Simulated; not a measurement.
**CH₅Cl₂GaSe (singlet): geometry optimisation**

Where does this start of CH₅Cl₂GaSe (singlet) end when it is relaxed?

Program: an electronic-structure code, Gaussian basis. Level of theory: RKS PBE0/def2-SVP. These are calculated values, not measurements.

**1. The system as given**

10 atoms, charge 0, spin multiplicity 1.

Atoms are counted from 1 here; the program's logs count them from 0.

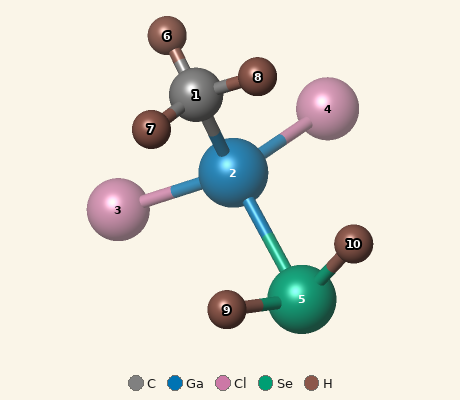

The starting geometry (carbon grey, gallium blue, chlorine pink, selenium teal, hydrogen brown); atoms are numbered from 1 in the order of the file.

The start is a generated structure. Sticks and bond lists go by distance. No spin-orbit coupling is included. 

**2. The run**

File in.yaml:

```yaml
crystal:
  periodic: [false, false, false]
  atoms:
    - {symbol: C, position_ang: [-1.226800, -0.598700, 0.012900]}
    - {symbol: Ga, position_ang: [0.706200, -0.527900, -0.215400]}
    - {symbol: Cl, position_ang: [1.587900, -1.954500, 1.176400]}
    - {symbol: Cl, position_ang: [1.305100, -1.072200, -2.283900]}
    - {symbol: Se, position_ang: [1.526800, 1.676900, 0.232100]}
    - {symbol: H, position_ang: [-1.655300, -1.557900, -0.214200]}
    - {symbol: H, position_ang: [-1.509600, -0.268500, 1.045300]}
    - {symbol: H, position_ang: [-1.694000, 0.185900, -0.712200]}
    - {symbol: H, position_ang: [0.640400, 1.775800, 1.543100]}
    - {symbol: H, position_ang: [0.402300, 2.289800, -0.581200]}
basis:
  gaussian: {orbitals: def2-SVP}
hamiltonian: {xc: pbe0}
relax: {f_tol: 0.01, max_steps: 150}
```

Started as:

```
$ dft run in.yaml --threads 1 --pin off --events-out ev --progress --plain --max-ram 24576MiB --backend cuda --devices 0, --max-vram 18GiB
```

The program printed, cut to the lines that bear on the results:

```text
Functional definition: PBE0
  name "PBE0"
  cite "Adamo & Barone, J. Chem. Phys. 110, 6158 (1999) doi:10.1063/1.478522"
  cite "Perdew, Burke & Ernzerhof, Phys. Rev. Lett. 77, 3865 (1996) doi:10.1103/PhysRevLett.77.3865"
  parent pbe
[...]
1437 factors; integrals over basis functions are off by at most 3.2e-4 eV
[...]
mean field -143846.99040512 eV, -5286.2793943963 hartree, gradient 3.3e-5 eV, S^2 0.000000; 0 other end points of the search recorded, 0 dependent functions left out
[...]
reference -143846.99043420 eV, -5286.2793954649 hartree; 55, 55 occupied and 84, 84 virtual orbitals, 1437 factors
relax step   1: F+E_penalty+E_count = -143846.99040512 eV  Δ(F+E_penalty+E_count) = +0.000e0 eV  max|allowed force component| = 3.103e0 eV/Å  Δτ_max = 0.0000 Å  (27 SCF iters, accepted)
[...]
relax step   7: F+E_penalty+E_count = -143847.72683416 eV  Δ(F+E_penalty+E_count) = -4.184e-4 eV  max|allowed force component| = 1.873e-2 eV/Å  Δτ_max = 0.0247 Å  (29 SCF iters, accepted)
[...]
relax step   8: F+E_penalty+E_count = -143847.72689749 eV  Δ(F+E_penalty+E_count) = -6.333e-5 eV  max|allowed force component| = 5.291e-3 eV/Å  Δτ_max = 0.0059 Å  (23 SCF iters, accepted)
1437 factors; integrals over basis functions are off by at most 4.5e-4 eV
mean field -143847.72689749 eV, -5286.3064599915 hartree, gradient 9.3e-6 eV, S^2 0.000000; 1 other end points of the search recorded, 0 dependent functions left out
[...]
reference -143847.72692701 eV, -5286.3064610764 hartree; 55, 55 occupied and 84, 84 virtual orbitals, 1437 factors
Total energy: -143847.72692701 eV, -5286.3064610764 hartree
Atom 0 at    -1.382161    -0.649927    -0.017643 Å, force    -0.000501     0.005291     0.000947 eV/Å
Atom 1 at     0.549299    -0.814474    -0.264554 Å, force     0.004679    -0.001478    -0.001263 eV/Å
Atom 2 at     1.772640    -1.798285     1.245952 Å, force    -0.000594     0.000417    -0.001645 eV/Å
Atom 3 at     1.399730    -0.903894    -2.268197 Å, force    -0.000542    -0.000547     0.001994 eV/Å
Atom 4 at     1.568998     1.645353     0.254515 Å, force    -0.002804     0.001609     0.001136 eV/Å
Atom 5 at    -1.853192    -1.624858    -0.215378 Å, force    -0.000086    -0.002041    -0.000417 eV/Å
Atom 6 at    -1.620725    -0.354515     1.014361 Å, force    -0.002139    -0.001327    -0.000694 eV/Å
Atom 7 at    -1.804496     0.085510    -0.717642 Å, force    -0.002107    -0.001652     0.000648 eV/Å
Atom 8 at     0.838699     1.919494     1.503539 Å, force     0.001953     0.000188    -0.001101 eV/Å
Atom 9 at     0.614209     2.444296    -0.532053 Å, force     0.002141    -0.000461     0.000396 eV/Å
Dipole moment:    -0.465870     0.950536     0.292645 e Å
```

Run time: 22 s. Hardware: 1 × NVIDIA H100 80GB HBM3 with 1 thread of AMD EPYC 7R13 (Zen 3), shared host; peak host memory 0.87 GiB.

Step by step:

```csv
step,energy from step 1 (eV),largest force component (eV/Å)
1,0.0000,3.1028
2,-0.6117,0.9323
3,-0.7123,0.3175
4,-0.7316,0.1686
5,-0.7350,0.0733
6,-0.7360,0.0319
7,-0.7364,0.0187
8,-0.7365,0.0053
```

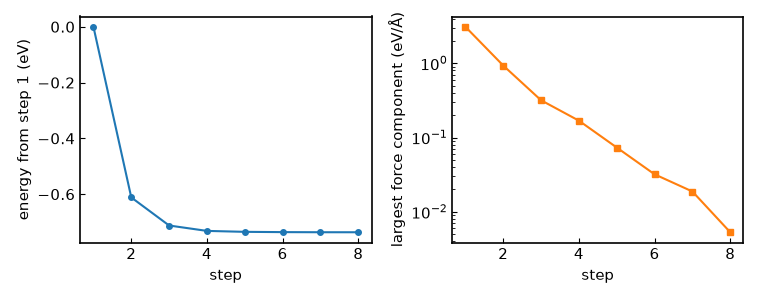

Energy and largest force along the relaxation.

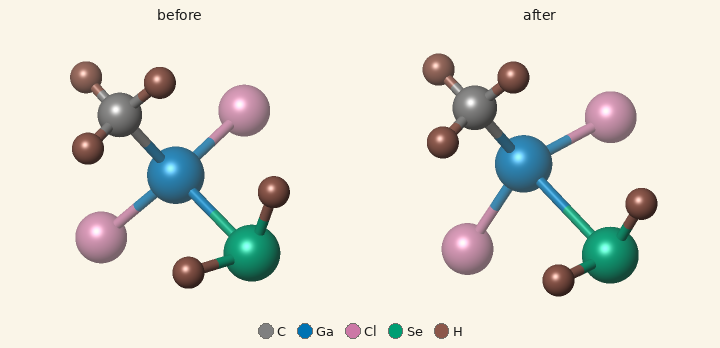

The geometry before (left) and after (right).

Bond lengths before and after, largest changes first:

```csv
bond,before (Å),after (Å),change (Å)
Ga2–Se5,2.395,2.713,+0.318
Se5–H9,1.586,1.473,-0.113
C1–H8,1.166,1.100,-0.066
Se5–H10,1.517,1.473,-0.044
Ga2–Cl4,2.221,2.178,-0.043
C1–H6,1.075,1.101,+0.026
C1–H7,1.120,1.100,-0.021
C1–Ga2,1.948,1.954,+0.006
```

Mulliken charges at the end point, from the report:

```csv
atom,value (e)
C1,-0.33
Ga2,0.51
Cl3,-0.31
Cl4,-0.31
Se5,0.00
H6,0.09
H7,0.07
H8,0.07
H9,0.10
H10,0.10
```

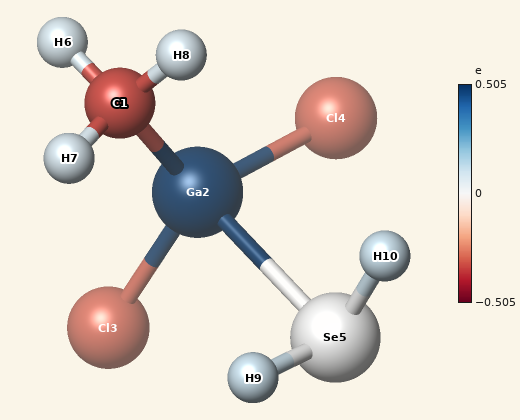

Mulliken charges at the end point, from the report, as colours on the atoms.

At the end: Bond lengths: C1–Ga2 1.954 Å, C1–H6 1.101 Å, C1–H7 1.100 Å, C1–H8 1.100 Å, Ga2–Cl3 2.179 Å, Ga2–Cl4 2.178 Å, Ga2–Se5 2.713 Å, Se5–H9 1.473 Å, Se5–H10 1.473 Å. Angles: Ga2–C1–H6 109.0°, Ga2–C1–H7 110.8°, Ga2–C1–H8 110.8°, H6–C1–H7 108.3°, H6–C1–H8 108.3°, H7–C1–H8 109.5°, C1–Ga2–Cl3 120.4°, C1–Ga2–Cl4 120.4°, C1–Ga2–Se5 105.7°, Cl3–Ga2–Cl4 113.6°, Cl3–Ga2–Se5 93.8°, Cl4–Ga2–Se5 93.8°, Ga2–Se5–H9 98.3°, Ga2–Se5–H10 98.4°, H9–Se5–H10 91.7°.

**3. Summary of results**

| quantity | value |
| --- | --- |
| steps | 8 |
| energy gained | 0.736 eV |
| shift from the start (rms) | 0.215 Å |
| total energy | -143847.7269 eV |
| dipole moment | 5.28 D |

In words: The bonds of the start are those of the end. Ga2–Se5 went from 2.395 to 2.713 Å. No vibrations were run, so this is a stationary point, not a proven minimum, and this spin need not be the ground state's.
